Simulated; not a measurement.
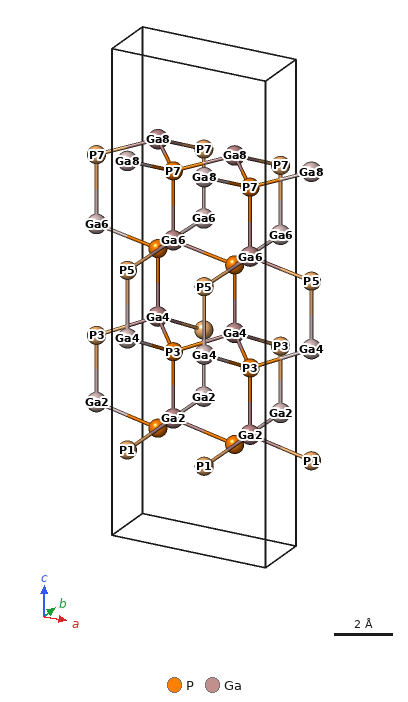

*The input geometry (ball-and-stick view of the 2 × 1 repeat of the cell, with the vacuum cut short, seen slightly off an axis; neighbours outside the cell are drawn fainter; atoms are numbered from 1 in the order of the input). An atom can appear more than once, as a periodic image.*

Near neighbours in the periodic cell (some may lie outside the picture): P has 3 Ga at 2.35 Å; Ga has 4 P at 2.34 to 2.46 Å; P has 4 Ga at 2.31 to 2.46 Å; Ga has 3 P at 2.31 Å.

## Single-point calculation, with input and output: GaP

System: GaP (slab, 8 atoms in the cell).
Method: DFT, PBEsol, plane waves, PAW, no spin polarisation.

The structure derives from a Materials Project entry. Figures and captions count atoms from 1; the log counts them from 0 in places.

Output
```
Engine: dft, x86_64-unknown-linux-gnu
Pseudopotentials: kind: paw
Pseudopotential: P, paw, valence charge 5, recommended cutoff 420 eV (normal), P.paw
Pseudopotential: Ga, paw, valence charge 13, recommended cutoff 420 eV (normal), Ga.paw
Functional definition: PBEsol
  exchange = pbesol_x
  correlation = pbesol_c
Crystal: 8 atoms, lattice volume = 346.991 Å³
Basis set: ecut = 420 eV, 6763 PW (Γ), exchange–correlation on 54×54×384 points (8 copies of the dense FFT grid, shifted against one another)
Bands: 44, of which v1, the nominal top of the filled ones, is band 36 counted from 1 (35 counted from 0)
Symmetry: 6 space group operations
Space group: P3m1 (ITA 156), of the structure as read, at distance tolerance 7.0e-5 Å
k-points: 12 of 81 (time reversal used)
Non-local potential: P, projectors of the file, l = 0: 2, l = 1: 2, l = 2: 2
Non-local potential: Ga, projectors of the file, l = 0: 2, l = 1: 2, l = 2: 3, l = 3: 1
PAW form: soft (Blöchl's): semilocal exchange-correlation on the pseudo side does not see the compensation charge
PAW frozen core: P, regenerated for the run's functional, and the local potential with it (the file was generated under x = pbe(κ = 0.804, μ = 0.2195149727645171), c = pbe(β = 0.06672455060314922))
PAW frozen core: Ga, regenerated for the run's functional, and the local potential with it (the file was generated under x = pbe(κ = 0.804, μ = 0.2195149727645171), c = pbe(β = 0.06672455060314922))
PAW one-centre angular grid: P, 110 points (default); XC on 64 Gauss nodes
PAW one-centre angular grid: Ga, 590 points (default); XC on 64 Gauss nodes
Initial density: superposition of atomic densities (neutral atoms: chi_scale 0, normalization atom), corrected by the library's trained network
Initial wavefunctions: pseudopotential atomic-orbital guess
Functional: x = pbesol(κ = 0.804, μ = 0.12345679012345678), c = pbesol(β = 0.046)
SCF iter   1: F=—  HF=-17933.754989 eV  |F-HF|=—  |Δ(HF+E_count)|=         —  Δρ=7.51e-3  dr2=4.34e0  ethr=1.77e-3  p=0.207 e·Å  D=1.08e-1 V/Å  ΔV_dip=-2.94 eV  dr2_dipole=3.27e0  V_vac-E_F(+/−)=3.41/6.35 eV  ⟨swp⟩=8.2  Hψ=2671  notcnv=0
efield: sawtooth ramp at fractional position 0.9793 (placed from the atoms, in the widest stretch of the axis that holds none; the zero of the levels goes with the place), width 0.0400; the density the first Hamiltonian is built on has a dipole p = 0.207 e·Å; the dipole correction subtracts the counter field D = 1.08e-1 V/Å, which shifts the + side's vacuum level by -2.94 eV against the − side's; the planar-averaged density in the ramp window peaks in size at 2.6e-5 e/Å³
preconditioner: auto → LDOS  [metal: Δε(μ)=0.042 eV  Ē_g=13.409 eV  σ=0.200 eV  W_gap=0.12  n_scr=60 (ndim 8)  ℏωp=16.9 eV  f_vac=0.500  D(μ)=6.67/eV (n_scr^D=16)  β→1.0]
SCF iter   2: F=—  HF=-17933.688484 eV  |F-HF|=—  |Δ(HF+E_count)|=   6.65e-2  Δρ=1.75e-3  dr2=3.49e-2  ethr=1.77e-3  p=0.192 e·Å  D=1.00e-1 V/Å  ΔV_dip=-2.74 eV  dr2_dipole=1.10e-2  V_vac-E_F(+/−)=3.51/6.25 eV  ⟨swp⟩=1.0  Hψ=624  notcnv=0  defer=8
SCF iter   3: F=—  HF=-17933.688538 eV  |F-HF|=—  |Δ(HF+E_count)|=   5.34e-5  Δρ=1.35e-3  dr2=6.59e-2  ethr=4.85e-5  p=0.189 e·Å  D=9.85e-2 V/Å  ΔV_dip=-2.69 eV  dr2_dipole=4.80e-2  V_vac-E_F(+/−)=3.53/6.22 eV  ⟨swp⟩=2.0  Hψ=935  notcnv=0  defer=8
SCF iter   4: F=—  HF=-17933.687208 eV  |F-HF|=—  |Δ(HF+E_count)|=   1.33e-3  Δρ=9.51e-4  dr2=4.80e-3  ethr=4.85e-5  p=0.187 e·Å  D=9.74e-2 V/Å  ΔV_dip=-2.66 eV  dr2_dipole=8.96e-4  V_vac-E_F(+/−)=3.54/6.20 eV  ⟨swp⟩=2.0  Hψ=832  notcnv=0  defer=8
SCF iter   5: F=—  HF=-17933.685341 eV  |F-HF|=—  |Δ(HF+E_count)|=   1.87e-3  Δρ=2.85e-4  dr2=1.79e-3  ethr=6.67e-6  p=0.185 e·Å  D=9.66e-2 V/Å  ΔV_dip=-2.63 eV  dr2_dipole=1.11e-3  V_vac-E_F(+/−)=3.56/6.19 eV  ⟨swp⟩=2.0  Hψ=937  notcnv=0  defer=8
SCF iter   6: F=—  HF=-17933.685184 eV  |F-HF|=—  |Δ(HF+E_count)|=   1.58e-4  Δρ=9.19e-5  dr2=5.95e-5  ethr=2.48e-6  p=0.184 e·Å  D=9.58e-2 V/Å  ΔV_dip=-2.61 eV  dr2_dipole=3.07e-7  V_vac-E_F(+/−)=3.57/6.18 eV  ⟨swp⟩=2.0  Hψ=923  notcnv=0  defer=8
SCF iter   7: F=—  HF=-17933.685264 eV  |F-HF|=—  |Δ(HF+E_count)|=   8.05e-5  Δρ=5.21e-5  dr2=1.25e-5  ethr=8.26e-8  p=0.183 e·Å  D=9.57e-2 V/Å  ΔV_dip=-2.61 eV  dr2_dipole=2.77e-6  V_vac-E_F(+/−)=3.57/6.18 eV  ⟨swp⟩=2.0  Hψ=970  notcnv=0  defer=8
SCF iter   8: F=—  HF=-17933.685259 eV  |F-HF|=—  |Δ(HF+E_count)|=   5.49e-6  Δρ=1.95e-5  dr2=3.14e-6  ethr=1.73e-8  p=0.183 e·Å  D=9.56e-2 V/Å  ΔV_dip=-2.61 eV  dr2_dipole=3.85e-7  V_vac-E_F(+/−)=3.57/6.18 eV  ⟨swp⟩=2.0  Hψ=936  notcnv=0  defer=8
SCF iter   9: F=—  HF=-17933.685259 eV  |F-HF|=—  |Δ(HF+E_count)|=   4.22e-7  Δρ=5.39e-6  dr2=4.24e-7  ethr=4.36e-9  p=0.183 e·Å  D=9.55e-2 V/Å  ΔV_dip=-2.61 eV  dr2_dipole=9.68e-8  V_vac-E_F(+/−)=3.57/6.18 eV  ⟨swp⟩=2.0  Hψ=899  notcnv=0  defer=8
SCF iter  10: F=—  HF=-17933.685259 eV  |F-HF|=—  |Δ(HF+E_count)|=   8.99e-8  Δρ=2.10e-6  dr2=1.28e-7  ethr=1.39e-10  p=0.183 e·Å  D=9.55e-2 V/Å  ΔV_dip=-2.60 eV  dr2_dipole=3.54e-8  V_vac-E_F(+/−)=3.57/6.18 eV  ⟨swp⟩=14.2  Hψ=2794  notcnv=0
SCF iter  11: F=-17933.685259 eV  HF=-17933.685259 eV  |F-HF|=1.42e-8  |Δ(HF+E_count)|=   2.05e-9  Δρ=1.32e-6  dr2=1.95e-8  ethr=1.39e-10  p=0.183 e·Å  D=9.55e-2 V/Å  ΔV_dip=-2.60 eV  dr2_dipole=1.97e-9  V_vac-E_F(+/−)=3.57/6.18 eV  ⟨swp⟩=4.8  Hψ=1911  notcnv=0
SCF 1 converged in 11 iterations: F = -17933.685259 eV  dr2 = 1.95e-8
  greatest PAW one-centre occupation: 0.994 electrons in one spin orbital (limit 2), on the Ga atom at site 7 (counted from 0), in its partial waves of l = 2
```

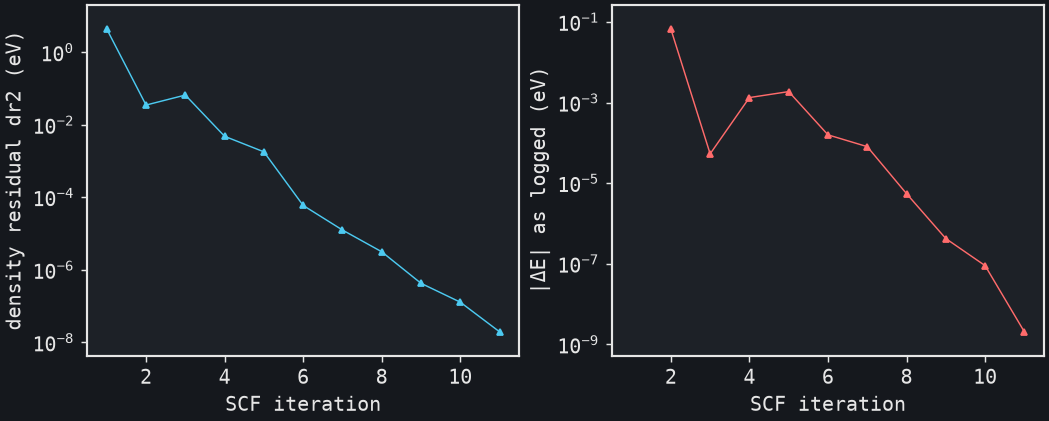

*Convergence of the self-consistent field: density residual dr2 and size of the energy change against the SCF iteration.*

The residual falls almost steadily, with no more than small rises.

```
SCF converged after 11 iterations
Free energy (F): -17933.685259 eV
Harris-Foulkes:  -17933.685259 eV  (|F-HF|=1.42e-8)
Internal energy: -17933.583018 eV  (E = F + TS)
E sigma→0 (E₀):  -17933.634138 eV
Entropy (-TS):   -0.102242 eV (-12.780 meV/atom)
Fermi energy:    0.798603 eV
Dipole field:    D = 0.095531 V/Å  (p = 0.183190 e·Å, saw-weighted, corrected)
Work function:   Φ+ = 3.5737 eV   Φ− = 6.1793 eV
Levels:          The Fermi level and band energies are counted from a zero that moves with the ramp; work functions are not
--- Per-component energies (eV) ---
  E_band       = -706.521247
  E_kinetic    = 741.874912
  E_local      = -58816.627099  (includes V_loc(G=0)·N_el)
  E_nonlocal   = 1838.606569
  E_hartree    = 28837.612123
  E_xc         = -516.778461
  E_vxc        = -473.297281  (∫ρ·V_xc dr)
  E_paw        = -10011.908155  (= ΣΔE_a)
  E_vpaw       = -1670.958824  (= ΣTr[D̂ρ^β])
  E_aug_tail   = -0.000437  (compensation charges beyond the density's cutoff)
  E_efield     = 0.008750  (sawtooth field / dipole correction)
  E_vefield    = -1.333300  (∫n·V_field dr)
  E_ewald      = 19989.992482
  E_core_change = 3.636296  (= ΣΔE_core)
  E_smearing   = -0.102242  (= −TS)
  E_closure    = 0.000000  (closes the sum)
  Σ components = -17933.685259   (vs F -17933.685259, Δ=0.00e0)
--- Forces (eV/Å), atoms counted from 1 ---
  atom   1  P      0.00000000    -0.00000000     0.06793100
  atom   2  Ga    -0.00000000     0.00000000    -0.48260398
  atom   3  P      0.00000000     0.00000000     0.61771013
  atom   4  Ga    -0.00000000    -0.00000000    -0.21312753
  atom   5  P      0.00000000    -0.00000000    -0.00822835
  atom   6  Ga    -0.00000000     0.00000000     0.03888459
  atom   7  P      0.00000000     0.00000000    -0.03203714
  atom   8  Ga     0.00000000    -0.00000000     0.01147749
  max |Σ_I F_I| component: 6.21e-6 eV/Å
--- Band table (eV; the first three rows and the last of 12) ---
  k-point 0: bands = ["-14.8395", "-14.7682", "-14.7682", "-14.6879", "-14.6879", "-14.5688", "-14.4921", "-14.4921", "-14.4140", "-14.4140", "-13.9712", "-13.8923", "-13.8923", "-13.8160", "-13.8160", "-13.2864", "-13.1922", "-13.1922", "-13.1144", "-13.1144", "-12.3092", "-11.5549", "-10.8291", "-9.6549", "-5.7271", "-4.1110", "-2.1866", "-1.0972", "-1.0972", "-0.4718", "-0.4718", "0.1943", "0.1943", "0.2089", "1.2110", "1.2110", "1.4395", "1.4749", "2.3570", "3.1250", "3.5944", "3.9542", "3.9542", "4.3921"]
  k-point 1: bands = ["-14.8411", "-14.7684", "-14.7647", "-14.6898", "-14.6856", "-14.5667", "-14.4966", "-14.4883", "-14.4163", "-14.4124", "-13.9684", "-13.8980", "-13.8885", "-13.8183", "-13.8145", "-13.2819", "-13.1980", "-13.1884", "-13.1166", "-13.1129", "-12.1694", "-11.4198", "-10.6973", "-9.5230", "-5.6597", "-4.0963", "-2.4028", "-2.0051", "-1.3458", "-1.3428", "-0.9032", "-0.7043", "-0.0316", "0.1490", "0.6054", "0.9861", "1.4377", "2.2424", "3.0374", "3.7067", "3.7881", "4.1306", "4.3691", "4.5127"]
  k-point 2: bands = ["-14.8509", "-14.7636", "-14.7570", "-14.6940", "-14.6782", "-14.5679", "-14.5015", "-14.4797", "-14.4218", "-14.4070", "-13.9671", "-13.9064", "-13.8801", "-13.8237", "-13.8095", "-13.2741", "-13.2097", "-13.1802", "-13.1219", "-13.1078", "-11.7641", "-11.0307", "-10.3194", "-9.1427", "-5.5977", "-4.4318", "-3.5449", "-3.1461", "-2.3639", "-2.0042", "-1.8533", "-1.1891", "-0.9461", "-0.5063", "0.5125", "0.7112", "1.1274", "2.2663", "2.9876", "3.4958", "4.1134", "4.6175", "4.8150", "5.1893"]
  k-point 11: bands = ["-14.8722", "-14.7531", "-14.7423", "-14.6909", "-14.6722", "-14.5812", "-14.4916", "-14.4744", "-14.4186", "-14.4050", "-13.9777", "-13.9014", "-13.8756", "-13.8200", "-13.8085", "-13.2659", "-13.2177", "-13.1756", "-13.1185", "-13.1065", "-9.9900", "-9.5841", "-8.9831", "-7.7642", "-6.7629", "-6.4004", "-5.7175", "-4.9861", "-4.5216", "-3.7890", "-3.0763", "-2.4586", "-2.1071", "-2.0247", "-1.2525", "0.5814", "1.0490", "3.0500", "3.3073", "4.2968", "4.4919", "5.2621", "6.0178", "6.0366"]
```

This output came from the following input.

Input file
```yaml
crystal:
  lattice:
    - [3.8327800494, 0.0, 0.0]
    - [-1.9163900247, 3.3192848899, 0.0]
    - [0.0, 0.0, 27.2746697487]
  atoms:
    - { symbol: P, position: [0.3333333333, 0.6666666667, 0.3116444701] }
    - { symbol: Ga, position: [0.6666666667, 0.3333333333, 0.340862684] }
    - { symbol: P, position: [0.6666666667, 0.3333333333, 0.4274754187] }
    - { symbol: Ga, position: [0.3333333333, 0.6666666667, 0.4566936326] }
    - { symbol: P, position: [0.3333333333, 0.6666666667, 0.544894551] }
    - { symbol: Ga, position: [0.6666666667, 0.3333333333, 0.5722425136] }
    - { symbol: P, position: [0.6666666667, 0.3333333333, 0.6623146563] }
    - { symbol: Ga, position: [0.3333333333, 0.6666666667, 0.6870175688] }
basis:
  ecutwfc: 420
kpoints:
  mp_grid: { grid: [9, 9, 1] }
hamiltonian:
  xc: pbesol
scf:
  occupations: { method: gaussian, width: 0.2 }
output:
  forces: true
  eigenvalues: true
efield:
  axis: 3
  dipole_correction: true
  ramp_width: 0.04
```

Launched with:
```bash
dft run input.yaml --threads 2 --pin off --max-ram 5120MiB --backend cpu --events-out ev --progress --plain --runs-dir out
```

Results in brief

```json
{"quantity": "outcome", "value": "converged"}
{"quantity": "electrons treated", "value": "72"}
{"quantity": "free energy", "value": "−17933.6853 eV"}
{"quantity": "Fermi energy", "value": "0.799 eV"}
{"quantity": "gap on the k-point mesh", "value": "none (metallic)"}
{"quantity": "largest force (length of the vector)", "value": "0.618 eV/Å"}
{"quantity": "hardware", "value": "2 threads of Intel Xeon (Granite Rapids), 192 GiB of memory available, shared host"}
{"quantity": "wall time", "value": "5.4 s (CPU time 10 s)"}
{"quantity": "peak memory", "value": "0.62 GiB"}
```

Notes

Settings chosen away from the usual ones: scf.occupations.width set to 0.2 (from 0.05). These settings are looser than, or depart from, a standard set-up, so the numbers are not reference values for this system.
